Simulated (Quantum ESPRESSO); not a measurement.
# SiC (Moissanite): converging a phonon run

Aim: how the phonons of SiC (Moissanite) move with one setting, and at what cost.

Calculated with Quantum ESPRESSO 7.5; DFT LDA, scalar-relativistic, plane waves, PseudoDojo norm-conserving pseudopotentials.

### Step 1. The starting structure

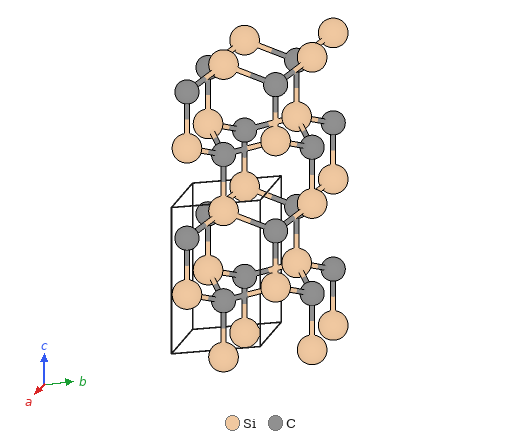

The cell as given, slightly off an axis (silicon light orange, carbon grey). 2×2×2 cells are drawn. Some periodic images of atoms are drawn too.

### Step 2. A first look

A cheap run with smearing and empty bands tells whether the crystal has a gap, which decides between fixed occupations and smearing later on.

Contents of probe.in:

```
 &control
    calculation='scf',
    prefix='x',
    outdir='./tmp',
    pseudo_dir='./pseudo',
    tprnfor=.true.,
    tstress=.true.,
    verbosity='high',
 /
 &system
    ibrav=0,
    nat=4,
    ntyp=2,
    ecutwfc=82.0,
    occupations='smearing',
    smearing='gaussian',
    degauss=0.01,
 /
 &electrons
    conv_thr=1.0d-07,
    mixing_beta=0.7,
    electron_maxstep=100,
 /
ATOMIC_SPECIES
 Si     28.0850  Si.upf
 C      12.0110  C.upf
CELL_PARAMETERS angstrom
     3.076000000    0.000000000    0.000000000
    -1.538000000    2.663894140    0.000000000
     0.000000000    0.000000000    5.048000000
ATOMIC_POSITIONS crystal
 Si     0.333333330   0.666666670   0.000000000
 Si     0.666666670   0.333333330   0.500000000
 C      0.333333330   0.666666670   0.385000000
 C      0.666666670   0.333333330   0.885000000
K_POINTS automatic
 6 6 4 0 0 0
```

Started as:

```sh
> OMP_NUM_THREADS=1 mpirun -n 4 pw.x -nk 4 -in probe.in > probe.out
```

Output:

```text
[banners, grids, parts of the stress and lines that vanish by symmetry left out]
Program PWSCF v.7.5
     Message from routine setup:
     using ibrav=0 with symmetry is DISCOURAGED, use correct ibrav instead
[...]
kinetic-energy cutoff     =      82.0000  Ry
     charge density cutoff     =     328.0000  Ry
     scf convergence threshold =      1.0E-07
[...]
Exchange-correlation= SLA  PW   NOGX NOGC
                           (   1   4   0   0   0   0   0)
[...]
12 Sym. Ops. (no inversion) found ( 6 have fractional translation)
[...]
(     0          1          0      )
                  (     0          0          1      )
[...]
(  0.0000000  1.0000000  0.0000000 )
                  (  0.0000000  0.0000000  1.0000000 )
[...]
(     0         -1          0      )       ( -0.0000000 )
[...]
(     0          0          1      )
[...]
( -0.8660254 -0.5000000  0.0000000 )
                  (  0.0000000  0.0000000  1.0000000 )
[...]
number of k points=    21  Gaussian smearing, width (Ry)=  0.0100
[...]
End of self-consistent calculation
[...]
the Fermi energy is    11.0567 ev
!    total energy              =     -41.26262169 Ry
[...]
convergence has been achieved in   9 iterations
[...]
atom    1 type  1   force =     0.00000000    0.00000000    0.02811052
     atom    2 type  1   force =    -0.00000000    0.00000000    0.02811052
     atom    3 type  2   force =     0.00000000    0.00000000   -0.02811052
     atom    4 type  2   force =     0.00000000    0.00000000   -0.02811052
[...]
Total force =     0.056221     Total SCF correction =     0.000009
[...]
total   stress  (Ry/bohr**3)                   (kbar)     P=      -45.00
[...]
XML data file, charge density, pseudopotentials, collected wavefunctions

   JOB DONE.
```

The job ended after 4.4 s (4 MPI ranks of Arm Neoverse V2, shared host; 17 s of CPU time).

This step gave:

```yaml
volume_per_atom: 10.34 Å³
pressure: -4.500 GPa
gap_on_the_k_mesh: 2.223 eV
```

A gap of 2.2 eV opens on this mesh, so the crystal is taken as an insulator; the start stands at -4.5 GPa.

### Step 3. Relaxation

The relaxation runs at a cutoff a fifth above that of the response, since stress converges more slowly with the basis than frequencies do. Forces and stress are brought to rest with tight thresholds.

Contents of relax.in:

```
 &control
    calculation='vc-relax',
    prefix='x',
    outdir='./tmp',
    pseudo_dir='./pseudo',
    tprnfor=.true.,
    tstress=.true.,
    forc_conv_thr=2.0d-05,
    etot_conv_thr=1.0d-07,
    nstep=40,
 /
 &system
    ibrav=0,
    nat=4,
    ntyp=2,
    ecutwfc=98,
    occupations='fixed',
    nbnd=10,
 /
 &electrons
    conv_thr=1.0d-11,
    mixing_beta=0.7,
    electron_maxstep=100,
 /
 &ions
 /
 &cell
    press_conv_thr=0.2,
 /
ATOMIC_SPECIES
 Si     28.0850  Si.upf
 C      12.0110  C.upf
CELL_PARAMETERS angstrom
     3.076000000    0.000000000    0.000000000
    -1.538000000    2.663894140    0.000000000
     0.000000000    0.000000000    5.048000000
ATOMIC_POSITIONS crystal
 Si     0.333333330   0.666666670   0.000000000
 Si     0.666666670   0.333333330   0.500000000
 C      0.333333330   0.666666670   0.385000000
 C      0.666666670   0.333333330   0.885000000
K_POINTS automatic
 9 9 6 0 0 0
```

Started as:

```sh
> OMP_NUM_THREADS=1 mpirun -n 4 pw.x -nk 4 -in relax.in > relax.out
```

Output:

```text
[banners, grids, parts of the stress and lines that vanish by symmetry left out]
[banner, memory and clock lines left out]
Program PWSCF v.7.5

[...]
kinetic-energy cutoff     =      98.0000  Ry
     charge density cutoff     =     392.0000  Ry
     scf convergence threshold =      1.0E-11
[...]
energy convergence thresh.=      1.0E-07
     force convergence thresh. =      2.0E-05
     press convergence thresh. =      2.0E-01
     Exchange-correlation= SLA  PW   NOGX NOGC
                           (   1   4   0   0   0   0   0)
[...]
12 Sym. Ops. (no inversion) found ( 6 have fractional translation)
[...]
number of k points=    48
[...]
End of self-consistent calculation
[...]
highest occupied, lowest unoccupied level (ev):     9.5508   11.7761
!    total energy              =     -41.26341887 Ry
[...]
convergence has been achieved in  15 iterations
[...]
atom    1 type  1   force =     0.00000000    0.00000000    0.02839341
     atom    2 type  1   force =     0.00000000    0.00000000    0.02839341
     atom    3 type  2   force =    -0.00000000   -0.00000000   -0.02839341
     atom    4 type  2   force =     0.00000000    0.00000000   -0.02839341
     Total force =     0.056787     Total SCF correction =     0.000000
[...]
total   stress  (Ry/bohr**3)                   (kbar)     P=      -44.39
[...]
number of bfgs steps    =   0
[...]
CELL_PARAMETERS (angstrom)
[...]
ATOMIC_POSITIONS (crystal)
Si               0.3333333300        0.6666666700        0.0029764547
Si               0.6666666700        0.3333333300        0.5029764547
C                0.3333333300        0.6666666700        0.3820235453
C                0.6666666700        0.3333333300        0.8820235453
[...]
New effective cutoffs (rho, wfc):  400.17  100.41
[...]
c_bands:  1 eigenvalues not converged
[...]
End of self-consistent calculation
[...]
highest occupied, lowest unoccupied level (ev):     9.7006   11.9187
!    total energy              =     -41.26658659 Ry
[...]
convergence has been achieved in   8 iterations
[...]
atom    1 type  1   force =    -0.00000000   -0.00000000    0.00855098
     atom    2 type  1   force =     0.00000000   -0.00000000    0.00855098
     atom    3 type  2   force =     0.00000000   -0.00000000   -0.00855098
     atom    4 type  2   force =     0.00000000    0.00000000   -0.00855098
     Total force =     0.017102     Total SCF correction =     0.000001
[...]
total   stress  (Ry/bohr**3)                   (kbar)     P=        2.83
[...]
number of bfgs steps    =   1
[...]
CELL_PARAMETERS (angstrom)
[...]
ATOMIC_POSITIONS (crystal)
[...]
New effective cutoffs (rho, wfc):  398.55   99.93
[...]
End of self-consistent calculation
[...]
highest occupied, lowest unoccupied level (ev):     9.6782   11.8572
!    total energy              =     -41.26690068 Ry
[...]
convergence has been achieved in   6 iterations
[...]
atom    1 type  1   force =    -0.00000000   -0.00000000    0.00143658
     atom    2 type  1   force =    -0.00000000   -0.00000000    0.00143658
     atom    3 type  2   force =    -0.00000000   -0.00000000   -0.00143658
     atom    4 type  2   force =    -0.00000000   -0.00000000   -0.00143658
     Total force =     0.002873     Total SCF correction =     0.000002
[...]
total   stress  (Ry/bohr**3)                   (kbar)     P=        2.90
[...]
number of bfgs steps    =   2
[...]
CELL_PARAMETERS (angstrom)
[...]
ATOMIC_POSITIONS (crystal)
[...]
New effective cutoffs (rho, wfc):  397.60   99.43
[...]
End of self-consistent calculation
[...]
highest occupied, lowest unoccupied level (ev):     9.6788   11.8172
!    total energy              =     -41.26694915 Ry
[...]
convergence has been achieved in   6 iterations
[...]
atom    1 type  1   force =     0.00000000    0.00000000   -0.00004545
     atom    2 type  1   force =     0.00000000    0.00000000   -0.00004545
     atom    3 type  2   force =    -0.00000000   -0.00000000    0.00004545
     atom    4 type  2   force =    -0.00000000   -0.00000000    0.00004545
     Total force =     0.000091     Total SCF correction =     0.000000
[...]
total   stress  (Ry/bohr**3)                   (kbar)     P=        0.35
[...]
number of bfgs steps    =   3
[...]
CELL_PARAMETERS (angstrom)
[...]
ATOMIC_POSITIONS (crystal)
[...]
New effective cutoffs (rho, wfc):  397.54   99.41
[...]
End of self-consistent calculation
[...]
highest occupied, lowest unoccupied level (ev):     9.6762   11.8161
!    total energy              =     -41.26694924 Ry
[...]
convergence has been achieved in   7 iterations
[...]
atom    1 type  1   force =     0.00000000    0.00000000   -0.00000818
     atom    2 type  1   force =    -0.00000000    0.00000000   -0.00000818
     atom    3 type  2   force =    -0.00000000   -0.00000000    0.00000818
     atom    4 type  2   force =    -0.00000000    0.00000000    0.00000818
     Total force =     0.000016     Total SCF correction =     0.000000
[...]
total   stress  (Ry/bohr**3)                   (kbar)     P=       -0.04
[...]
bfgs converged in   5 scf cycles and   4 bfgs steps
[...]
End of BFGS Geometry Optimization
     Final enthalpy           =     -41.2669492355 Ry
     File ./tmp/x.bfgs deleted, as requested
[...]
CELL_PARAMETERS (angstrom)
[...]
ATOMIC_POSITIONS (crystal)
[...]
C                0.3333333300        0.6666666700        0.3804034172
C                0.6666666700        0.3333333300        0.8804034172
[...]
Final scf calculation at the relaxed structure.
[...]
kinetic-energy cutoff     =      98.0000  Ry
     charge density cutoff     =     392.0000  Ry
     scf convergence threshold =      2.3E-13
[...]
press convergence thresh. =      2.0E-01
     Exchange-correlation= SLA  PW   NOGX NOGC
                           (   1   4   0   0   0   0   0)
[...]
12 Sym. Ops. (no inversion) found ( 6 have fractional translation)
[...]
number of k points=    48
[...]
c_bands:  1 eigenvalues not converged
     c_bands:  2 eigenvalues not converged
     c_bands:  1 eigenvalues not converged
     c_bands:  1 eigenvalues not converged
     c_bands:  1 eigenvalues not converged
[...]
End of self-consistent calculation
[...]
highest occupied, lowest unoccupied level (ev):     9.6762   11.8161
!    total energy              =     -41.26694843 Ry
[...]
convergence has been achieved in  16 iterations
[...]
atom    1 type  1   force =     0.00000000    0.00000000   -0.00000816
     atom    2 type  1   force =    -0.00000000   -0.00000000   -0.00000816
     atom    3 type  2   force =     0.00000000    0.00000000    0.00000816
     atom    4 type  2   force =    -0.00000000   -0.00000000    0.00000816
     Total force =     0.000016     Total SCF correction =     0.000000
[...]
total   stress  (Ry/bohr**3)                   (kbar)     P=       -0.03
[...]
XML data file, charge density, pseudopotentials, collected wavefunctions
```

It took 48 s on 4 MPI ranks.

The steps of the relaxation:

| step | energy less that of the first step (eV) | largest force (eV/Å) | pressure (GPa) | volume (Å³) |
| --- | --- | --- | --- | --- |
| 1 | 0.0000 | 0.7300 | -4.44 | 41.36 |
| 2 | -0.0431 | 0.2199 | 0.28 | 40.43 |
| 3 | -0.0474 | 0.0369 | 0.29 | 40.43 |
| 4 | -0.0480 | 0.0012 | 0.03 | 40.48 |
| 5 | -0.0480 | 0.0002 | 0.00 | 40.49 |
| 6 | -0.0480 | 0.0002 | 0.00 | 40.49 |

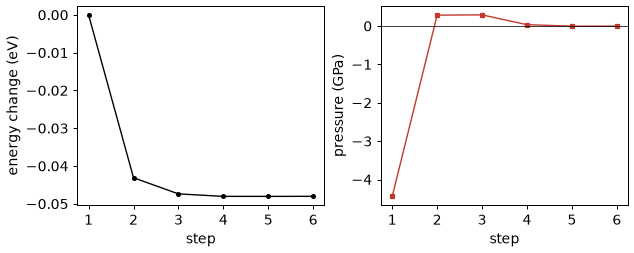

Energy and pressure along the relaxation.

| conventional cell, symmetrised | before | after | change |
| --- | --- | --- | --- |
| a (Å) | 3.076 | 3.054 | -0.7 % |
| b (Å) | 3.076 | 3.054 | -0.7 % |
| c (Å) | 5.048 | 5.012 | -0.7 % |
| volume (Å³/atom) | 10.34 | 10.12 | -2.1 % |

The atoms that moved most (Å, as changes of fractional coordinates times the final cell):

| atom | dx | dy | dz | length |
| --- | --- | --- | --- | --- |
| C4 | 0.000 | 0.000 | -0.023 | 0.023 |
| Si1 | 0.000 | 0.000 | 0.023 | 0.023 |
| Si2 | 0.000 | 0.000 | 0.023 | 0.023 |
| C3 | 0.000 | 0.000 | -0.023 | 0.023 |

The last row of the table of steps is pw.x's closing run on a basis chosen anew for the final cell, so its energy can jump.

This step gave:

```
volume per atom   : 10.12 Å³
pressure          : -0.002333 GPa
gap on the k-mesh : 2.140 eV
```

The volume changes by -2.1 % from the cell with which this run began.

### Step 4. Self-consistent run for the response

The response is built on this ground state, so it is converged far tighter than an energy would need. With a gap, occupations are fixed, which also allows the response to an electric field.

Contents of scf.in:

```
 &control
    calculation='scf',
    prefix='x',
    outdir='./tmp',
    pseudo_dir='./pseudo',
    tprnfor=.true.,
    tstress=.true.,
 /
 &system
    ibrav=0,
    nat=4,
    ntyp=2,
    ecutwfc=82.0,
    occupations='fixed',
    nbnd=10,
 /
 &electrons
    conv_thr=1.0d-12,
    mixing_beta=0.7,
    electron_maxstep=100,
 /
ATOMIC_SPECIES
 Si     28.0850  Si.upf
 C      12.0110  C.upf
CELL_PARAMETERS angstrom
     3.054049947    0.000000000    0.000000000
    -1.527024974    2.644884839    0.000000000
     0.000000000    0.000000000    5.012241886
ATOMIC_POSITIONS crystal
 Si     0.333333333   0.666666667   0.004596583
 Si     0.666666667   0.333333333   0.504596583
 C      0.333333333   0.666666667   0.380403417
 C      0.666666667   0.333333333   0.880403417
K_POINTS automatic
 9 9 6 0 0 0
```

Started as:

```sh
> OMP_NUM_THREADS=1 mpirun -n 4 pw.x -nk 4 -in scf.in > scf.out
```

Output:

```text
[banners, grids, parts of the stress and lines that vanish by symmetry left out]
[banner, memory and clock lines left out]
Program PWSCF v.7.5

[...]
kinetic-energy cutoff     =      82.0000  Ry
     charge density cutoff     =     328.0000  Ry
     scf convergence threshold =      1.0E-12
[...]
Exchange-correlation= SLA  PW   NOGX NOGC
                           (   1   4   0   0   0   0   0)
[...]
12 Sym. Ops. (no inversion) found ( 6 have fractional translation)
[...]
number of k points=    48
[...]
c_bands:  1 eigenvalues not converged
[...]
End of self-consistent calculation
[...]
highest occupied, lowest unoccupied level (ev):     9.6763   11.8161
!    total energy              =     -41.26685844 Ry
[...]
convergence has been achieved in  18 iterations
[...]
atom    1 type  1   force =    -0.00000000   -0.00000000   -0.00000751
     atom    2 type  1   force =     0.00000000    0.00000000   -0.00000751
     atom    3 type  2   force =     0.00000000    0.00000000    0.00000751
     atom    4 type  2   force =     0.00000000    0.00000000    0.00000751
     Total force =     0.000015     Total SCF correction =     0.000000
[...]
total   stress  (Ry/bohr**3)                   (kbar)     P=       -0.77
[...]
XML data file, charge density, pseudopotentials, collected wavefunctions
```

It took 12 s on 4 MPI ranks.

Read from the output:

| Quantity | Value |
| --- | --- |
| pressure | -0.077 GPa |

The cell stands at -0.077 GPa, close enough for phonons.

(Continued in part 2 of 9.)

[Host names and launcher messages were left out of these logs when they were recorded.]

[Logs are printed without paths, hosts, clocks, repeated set-up lines and the standing remarks that a program may print on its own settings, such as how far it seeks lower states.]

[Hosts, paths, dates, database ids (printed as entryN), source tags and the programs' standing remarks are cut or masked in the printed files.]
